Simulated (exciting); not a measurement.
ZrS2, space group P-3m1, S K edge of atom 2, with nearest neighbours 3 Zr at 2.55 Å (site symmetry 3m); the tensor is averaged over the atoms equivalent by symmetry. Method: exciting, all-electron LAPW+lo, LDA, exchange and screened direct term (singlet BSE), 5×5×2 shifted k points, 30 conduction bands, |G+q| up to 3 bohr⁻¹, full RPA screening with nempty = 55, Lorentzian half width 0.45 eV.

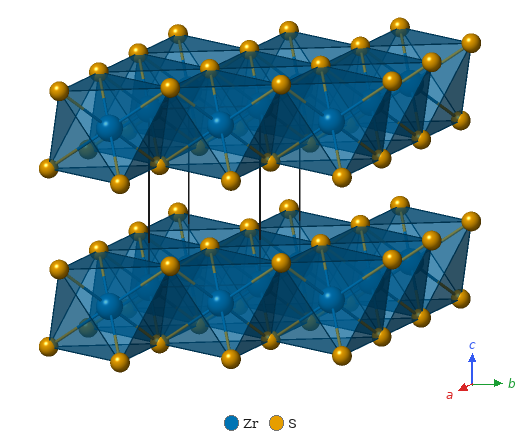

The structure (zirconium blue, sulfur orange). 2×2×1 cells are drawn. Some periodic images of atoms are drawn too.

```xyz
3
Lattice="3.6300 0.0000 0.0000 -1.8150 3.1437 0.0000 0.0000 0.0000 5.8500" Properties=species:S:1:pos:R:3 pbc="T T T"
Zr    0.0000    0.0000    0.0000
S     1.8150    1.0479    4.3922
S     0.0000    2.0958    1.4578
```

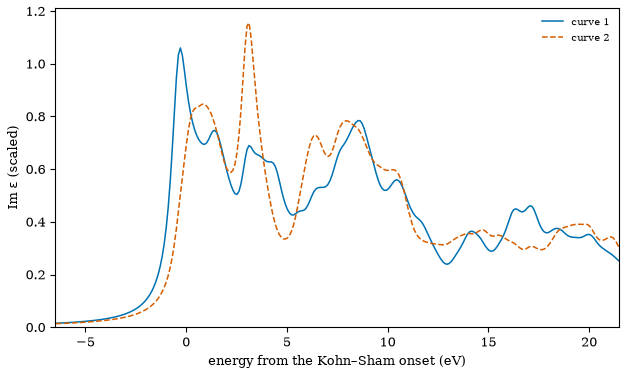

Energy from the Kohn–Sham onset, core level to the lowest empty state found on the meshes used; scaled to the maximum of the polarisation mean.

Question: The curves are the diagonal elements of Im ε for ε ∥ c and ⊥ c. Which is which?

Curve 1: ε ∥ c, maxima -0.3 eV (1.06), 1.4 eV (0.75) and 8.5 eV (0.78); 5 lower ones aren't listed. Curve 2: ε ⊥ c, maxima 0.8 eV (0.85), 3.1 eV (1.16) and 7.9 eV (0.78); 3 lower ones aren't listed. A K edge probes the empty p states along ε, which follow the bonds' lengths and directions.

Wall times in the study that this comes from, which may hold more runs than are used here (exciting, LDA, LAPW, ZrS2, 3 atoms, k-mesh 5×5×2), all on 4 MPI ranks of Intel Xeon at 2.70GHz, shared host:

| run | empty bands | runs | wall time |
| --- | --- | --- | --- |
| SCF | – | 2 | 20 to 21 s each |
| core-level BSE | 30 | 1 | 11 min |

Each time is that of one step. Some steps read the files of earlier runs, which need not all be listed here.

[Banner, clock and machine lines of the logs are left out without a mark of their own.]

[Logs are printed without paths, hosts, clocks, repeated set-up lines and the standing remarks that a program may print on its own settings, such as how far it seeks lower states.]

[Hosts, paths, dates, database ids (printed as entryN), source tags and the programs' standing remarks are cut or masked in the printed files.]
